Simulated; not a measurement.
## A failed many-body run on Germanium (Fd-3m, 2 atoms a cell)

What is wrong with this input for Germanium (Fd-3m, 2 atoms a cell)?

Program: an electronic-structure code. Level of theory: G0W0 on r2SCAN, plane waves, PAW; PAW set soft_1. Results are calculated unless marked as measured.

### 1. The structure

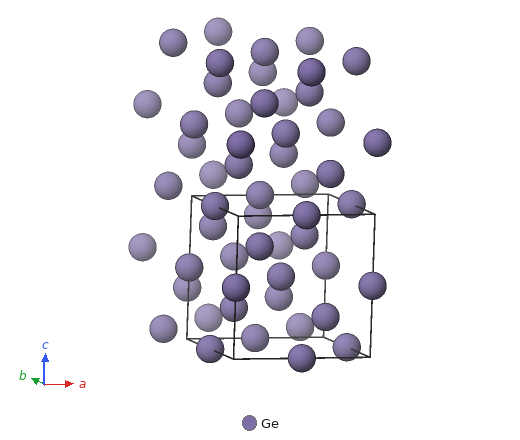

Start, viewed slightly off an axis; germanium purple. 1×2×2 cells are drawn. This picture shows the conventional cell, with its axes. Some periodic images of atoms are drawn too.

As a file:

```cif
data_structure
_symmetry_space_group_name_H-M 'Fd-3m:1'
_symmetry_Int_Tables_number 227
_cell_length_a 5.6578
_cell_length_b 5.6578
_cell_length_c 5.6578
_cell_angle_alpha 90.000
_cell_angle_beta 90.000
_cell_angle_gamma 90.000
_cell_volume 181.11
loop_
_atom_site_label
_atom_site_type_symbol
_atom_site_symmetry_multiplicity
_atom_site_Wyckoff_symbol
_atom_site_fract_x
_atom_site_fract_y
_atom_site_fract_z
_atom_site_occupancy
Ge1 Ge 8 b 0.00000 0.00000 0.50000 1
```

The cell and positions come from the Crystallography Open Database and are kept as given unless a step says otherwise.

### 2. First try

The input, input.yaml:

```yaml
crystal:
  lattice:
    - [0.0, 2.82891, 2.82891]
    - [2.82891, 0.0, 2.82891]
    - [2.82891, 2.82891, 0.0]
  atoms:
    - { symbol: Ge, position: [0.0, 0.0, 0.0] }
    - { symbol: Ge, position: [0.25, 0.25, 0.25] }
kpoints:
  mp_grid: { grid: [4, 4, 4] }
hamiltonian:
  xc: r2scan
  pseudopotentials: { kind: paw, paw: { folder: soft_1 } }
scf:
  occupations: { method: fixed }
gw:
  n_empty_bands: 2
  ecut_chi: 80
  qp_bands: [v2, c2]
  qp_kpoints: band_edges
  screening: { model: contour_deformation }
```

On the command line:

```
dft run input.yaml --threads 4 --pin off --max-ram 138240MiB --backend cuda --events-out ev --progress --plain --runs-dir out --devices 1 --max-vram 26GiB
```

Numbers of over 12 decimals in the logs are rounded to 6 here.

The log of the run:

```text
GPUs: using 1 of 1 available (devices: 1).
Engine: dft, x86_64-unknown-linux-gnu
Pseudopotentials: kind: paw
Pseudopotential: Ge, paw, valence charge 14, recommended cutoff 500 eV (meta_gga), soft_1/Ge.paw
Functional definition: r2SCAN
  parameter k0 = 0.174
  parameter k1 = 0.065
  parameter a1 = 4.9479
  exchange = r2scan_x(k0 = k0, k1 = k1, a1 = a1)
  correlation = r2scan_c
device memory: the entry about to start is reckoned to put 1.6 GiB on a device that reports 47.5 GiB free (of which the cap on the GPU budget leaves the run 26.0 GiB)
GPU FFT provider: cuFFT
GPU libraries: cuBLAS 13.8.2, cuFFT 12.4.0, cuSOLVER 12.3.4
Crystal: 2 atoms, lattice volume = 45.278 Å³
Basis set: ecut = 500 eV, 1139 PW (Γ), exchange–correlation on 120×120×120 points (64 copies of the dense FFT grid, shifted against one another)
Bands: 18, of which v1, the nominal top of the filled ones, is band 14 counted from 1 (13 counted from 0)
Symmetry: 48 space group operations
Space group: Fd-3m (ITA 227), of the structure as read, at distance tolerance 3.6e-5 Å
k-points: 8 of 64
Non-local potential: Ge, projectors of the file, l = 0: 2, l = 1: 2, l = 2: 3, l = 3: 1
PAW form: soft (Blöchl's): semilocal exchange-correlation on the pseudo side does not see the compensation charge
PAW frozen core: Ge, regenerated for the run's functional (the file was generated under x = pbe(κ = 0.804, μ = 0.219515), c = pbe(β = 0.066725))
PAW one-centre angular grid: Ge, 590 points (default); XC on 160 Gauss nodes
Initial density: superposition of atomic densities (chi_scale 0.1, normalization cell)
Initial wavefunctions: pseudopotential atomic-orbital guess
GPU buffer pool allocated for 27000 grid points (all kernels)
GPU transforms: local potential and band sums: pruned to the plane-wave sphere, on 30×30×30
Functional: x = r2scan, c = r2scan; τ floored in thin density (d = 2e-4 eV/Å³)
iter 1 solved again at ethr=2.01e-3 eV; its pass at ethr=3.10e-3 eV (dr2=5.62e-1 eV) is discarded
SCF iter   1: F=—  HF=-8605.510332 eV  |F-HF|=—  |Δ(HF+E_count)|=         —  Δρ=4.06e-2  dr2=5.63e-1  dr2_τ=5.35e-3  ethr=2.01e-3  ⟨swp⟩=1.0  Hψ=801  notcnv=0  defer=2
preconditioner: auto → none  [insulator: Δε(μ)=0.166 eV  Ē_g=24.255 eV  n_scr=14 (ndim 8)  ℏωp=29.2 eV  f_vac=0.000  ε∞_Penn≈2.4]
SCF iter   2: F=—  HF=-8605.555374 eV  |F-HF|=—  |Δ(HF+E_count)|=   4.50e-2  Δρ=2.05e-2  dr2=1.19e-1  dr2_τ=7.75e-4  ethr=2.01e-3  ⟨swp⟩=2.2  Hψ=167  notcnv=0  defer=12
SCF iter   3: F=—  HF=-8605.589074 eV  |F-HF|=—  |Δ(HF+E_count)|=   3.37e-2  Δρ=3.14e-3  dr2=1.86e-3  dr2_τ=3.71e-5  ethr=4.24e-4  ⟨swp⟩=3.1  Hψ=278  notcnv=0  defer=12
SCF iter   4: F=—  HF=-8605.587151 eV  |F-HF|=—  |Δ(HF+E_count)|=   1.92e-3  Δρ=6.81e-4  dr2=7.90e-5  dr2_τ=1.11e-6  ethr=6.64e-6  ⟨swp⟩=2.6  Hψ=283  notcnv=0  defer=12
SCF iter   5: F=—  HF=-8605.587192 eV  |F-HF|=—  |Δ(HF+E_count)|=   4.07e-5  Δρ=1.36e-4  dr2=3.59e-6  dr2_τ=6.24e-8  ethr=2.82e-7  ⟨swp⟩=2.0  Hψ=257  notcnv=0  defer=12
SCF iter   6: F=-8605.587193 eV  HF=-8605.587193 eV  |F-HF|=5.53e-9  |Δ(HF+E_count)|=   1.13e-6  Δρ=4.07e-6  dr2=1.82e-9  dr2_τ=9.56e-11  ethr=3.57e-10  ⟨swp⟩=3.8  Hψ=601  notcnv=0
SCF 1 converged in 6 iterations: F = -8605.587193 eV  dr2 = 1.82e-9
[...]
device memory: the entry about to start is reckoned to put 2.4 GiB on a device that reports 47.2 GiB free (of which the cap on the GPU budget leaves the run 26.0 GiB)
NSCF: frozen V_eff on 8 k-points
[...]
device memory: the entry about to start is reckoned to put 1.6 GiB on a device that reports 47.2 GiB free (of which the cap on the GPU budget leaves the run 26.0 GiB)
NSCF: frozen V_eff on 8 k-points
SCF converged after 6 iterations
Free energy (F): -8605.587193 eV
Harris-Foulkes:  -8605.587193 eV  (|F-HF|=5.53e-9)
Internal energy: -8605.587193 eV  (E = F + TS)
E sigma→0 (E₀):  -8605.587193 eV
Fermi energy:    8.380296 eV
--- Per-component energies (eV) ---
  E_band       = -317.501222
  E_kinetic    = 185.505042
  E_local      = -4504.931585  (includes V_loc(G=0)·N_el)
  E_nonlocal   = 437.995932
  E_hartree    = 2151.049603
  E_xc         = -131.627709
  E_vxc        = -136.472669  (∫ρ·V_xc dr)
  E_paw        = -4054.272240  (= ΣΔE_a)
  E_vpaw       = -608.806322  (= ΣTr[D̂ρ^β])
  E_aug_tail   = -0.000008  (compensation charges beyond the density's cutoff)
  E_vtau       = 7.109291  (kinetic-family band-sum trace: ∫τ·v_τ [+ j·A + Jᵃ·Aᵃ] dr)
  E_ewald      = -2687.134708
  E_core_change = -2.171521  (= ΣΔE_core)
  E_smearing   = -0.000000  (= −TS)
  E_closure    = 0.000000  (closes the sum)
  Σ components = -8605.587193   (vs F -8605.587193, Δ=0.00e0)
--- Band table (eV; the first three rows and the last of 8) ---
  k-point 0: bands = [... 10 lower, -4.9129, 8.3803, 8.3803, 8.3803, 8.8302, 11.0981, 11.0981, 11.0981]
  k-point 1: bands = [... 10 lower, -4.1335, 3.5530, 7.4501, 7.4501, 9.3352, 12.2418, 12.2418, 14.4863]
  k-point 2: bands = [... 10 lower, -2.7180, 0.5189, 6.8967, 6.8967, 8.8415, 12.3728, 12.3728, 16.0328]
  k-point 7: bands = [... 10 lower, -0.7223, -0.7223, 4.3217, 4.3217, 13.0765, 13.0765, 13.4287, 13.4287]
```

Run time: 6 s. Hardware: 1 × NVIDIA H100 80GB HBM3 (shared by 3 runs) with 4 threads of AMD EPYC 7R13 (Zen 3), shared host; peak memory 0.93 GiB.

Reading the cycles: dr2 is the Hartree energy of the density residual (eV), the measure of convergence; HF is the Harris–Foulkes estimate of the energy, which meets the free energy F at convergence.

Q: What is the fault?

The self-consistent loop converged; the step after it was not made. The program's words: G₀W₀ refused: the quasiparticle rows reach c2, inside the degenerate multiplet of c2 to c4 at k-index 0, which gw.n_empty_bands = 2 cuts: a row's own level would stand in its own sum at a weight under one; raise gw.n_empty_bands to 4 or more, or end gw.qp_bands at c1 or below

The fault: two empty bands. The screening and the self-energy are sums over empty states, and two bands hold almost none of them; where the cut also splits a degenerate level, the program refuses for that.

### 3. A better input

Now the one-shot GW correction: screening in the RPA, then the self-energy of the levels asked for. This step takes PAW set soft_1 files.

input.yaml, as its differences from that of step 2:

```diff
@@ -16,4 +16,4 @@
 gw:
-  n_empty_bands: 2
-  ecut_chi: 80
+  n_empty_bands: 102
+  ecut_chi: 100
   qp_bands: [v2, c2]
```

The log of the run:

```text
GPUs: using 1 of 1 available (devices: 1).
[...]
GPU FFT provider: cuFFT
GPU libraries: cuBLAS 13.8.2, cuFFT 12.4.0, cuSOLVER 12.3.4
Crystal: 2 atoms, lattice volume = 45.278 Å³
Basis set: ecut = 500 eV, 1139 PW (Γ), exchange–correlation on 120×120×120 points (64 copies of the dense FFT grid, shifted against one another)
Bands: 18, of which v1, the nominal top of the filled ones, is band 14 counted from 1 (13 counted from 0)
[... 1 set-up line as in the run before ...]
[...]
k-points: 8 of 64
[...]
GPU buffer pool allocated for 27000 grid points (all kernels)
[...]
SCF iter   6: F=-8605.587193 eV  HF=-8605.587193 eV  |F-HF|=5.53e-9  |Δ(HF+E_count)|=   1.13e-6  Δρ=4.07e-6  dr2=1.82e-9  dr2_τ=9.56e-11  ethr=3.57e-10  ⟨swp⟩=3.8  Hψ=601  notcnv=0
SCF 1 converged in 6 iterations: F = -8605.587193 eV  dr2 = 1.82e-9
[...]
NSCF: frozen V_eff on 8 k-points
[...]
0    13      8.3803   -15.8980     1.0607   -14.6589  0.7768     8.2011     8.2019  root
     0    14      8.3803   -15.8980     1.0607   -14.6589  0.7768     8.2011     8.2019  root
     0    15      8.8302   -12.4360    -4.0781   -16.9275  0.7760     9.2494     9.2436  root
     0    16     11.0981    -8.2626    -4.1670   -12.5649  0.7648    11.2340    11.2334  root
     1    13      7.4501   -15.4943     1.2453   -14.0792  0.7708     7.2797     7.2804  root
     1    14      7.4501   -15.4943     1.2453   -14.0792  0.7708     7.2797     7.2804  root
     1    15      9.3352    -9.7393    -3.9542   -13.8857  0.7777     9.5284     9.5274  root
     1    16     12.2418    -8.2034    -4.4407   -12.7357  0.7696    12.3335    12.3334  root
[...]
6    13      5.1537   -15.2261     2.0708   -12.9689  0.7408     4.9661     4.9673  root
     6    14      5.1537   -15.2261     2.0708   -12.9689  0.7408     4.9661     4.9673  root
     6    15      9.3499    -7.2464    -3.8340   -11.0083  0.7858     9.2782     9.2779  root
     6    16      9.3499    -7.2464    -3.8340   -11.0083  0.7858     9.2782     9.2779  root
[key lines of the parts left out:]
SCF converged after 6 iterations
Free energy (F): -8605.587193 eV
Fermi energy:    8.380296 eV
```

Wall time 6.2 s (1 × NVIDIA H100 80GB HBM3 (shared by 3 runs) with 4 threads); peak memory 1.1 GiB.

Numbers from this step:

- bands summed: 116
- RPA ε∞ on this mesh (eigenvalues): 242.6, 242.6, 242.6
- plane waves in the screening matrix: 113
- q-points in the mesh: 64
- G0W0 gap on the mesh: 0.8036 eV
- k of the valence top: 0, 0, 0
- k of the conduction bottom: 0, 0, -0.5
- starting gap on the mesh: 0.4499 eV
- Z at the valence top: 0.7768
- Z at the conduction bottom: 0.7805
- least direct G0W0 gap on the computed points: 1.042 eV

The gap on the mesh goes from 0.45 eV to 0.80 eV, a correction of +0.35 eV. Between the two edge states, bare exchange in place of the xc potential would open the gap by 5.23 eV, and correlation takes back 4.89 eV.

### 4. Outcome

```yaml
first_try: the many-body step was refused after 6 s
better_run: G0W0 gap on the mesh 0.80 eV (4×4×4 mesh, 102 empty bands, screening to 100 eV, PAW set soft_1 files)
```

In words: The second run differs in: empty bands and screening cutoff (eV). Bands and cutoff are finite, so the gap is not at the basis limit. The miss can reach some tenths of an eV and take either sign; the mesh is an error of its own. The 4×4×4 mesh is coarse for this cell (its supercell is 16 Å along the shortest edge). The RPA ε∞ on it, from the r2SCAN start, is 242.59; such meshes misread the long-range screening, most where the gap is narrow. On this mesh the RPA ε∞ passes 90, more than nearly any semiconductor shows; a coarse mesh does this where one point with a narrow direct gap carries much weight. The screening is then too strong, and the G0W0 gap should not be taken as the material's. The many-body steps are scalar-relativistic: spin-orbit coupling is not in them.

[Paths, hosts, dates, memory and timing lines, banners, echoed tables and standing remarks are left out of the program output.]

[Logs are printed without paths, hosts, clocks, repeated set-up lines and the standing remarks that a program may print on its own settings, such as how far it seeks lower states.]

[Runs of the session that timed out or met a known fault of the program may be left out.]

[Cells called generated may have been cut or substituted from an entry of the Crystallography Open Database or the Materials Project.]

[Hosts, paths, dates, database ids (printed as entryN), source tags and the programs' standing remarks are cut or masked in the printed files.]
